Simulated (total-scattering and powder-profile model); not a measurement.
# What X-rays and neutrons weigh differently in Rb₂ZnF₄

Rb₂ZnF₄ (space group I4/mmm, No. 139), a = 4.123 Å and c = 13.683 Å (computed by DFT). Both functions were computed from this structure, cut at Q = 40 Å⁻¹.

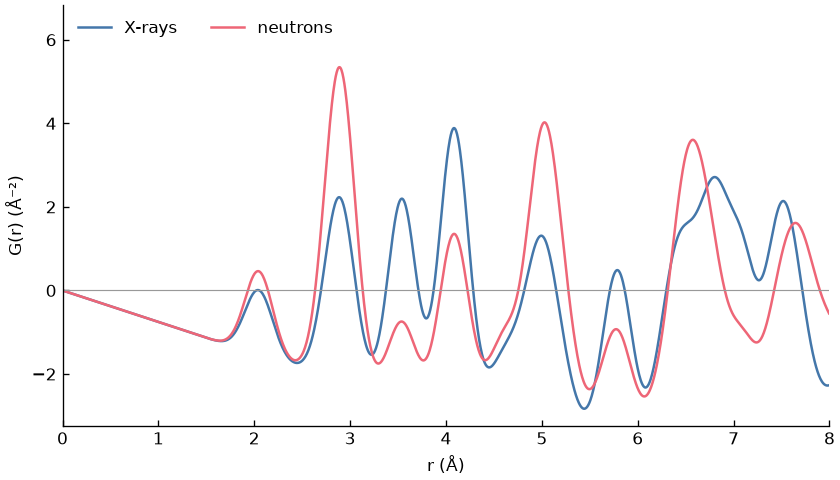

Every pair of atoms contributes at the same distance to both curves, but not with the same weight, since it counts by the product of what both atoms scatter. Rb–Rb pairs, nearest at 4.02 Å, have a weight of 3.42 with X-rays and 1.37 with neutrons (1 would be a pair of average scatterers). X-rays weigh atoms by their electrons (Rb 37, Zn 30 and F 9), neutrons by nuclear scattering lengths (Rb 7.1 fm, Zn 5.7 fm and F 5.7 fm). The run says nothing on whether this crystal structure is the stable one.
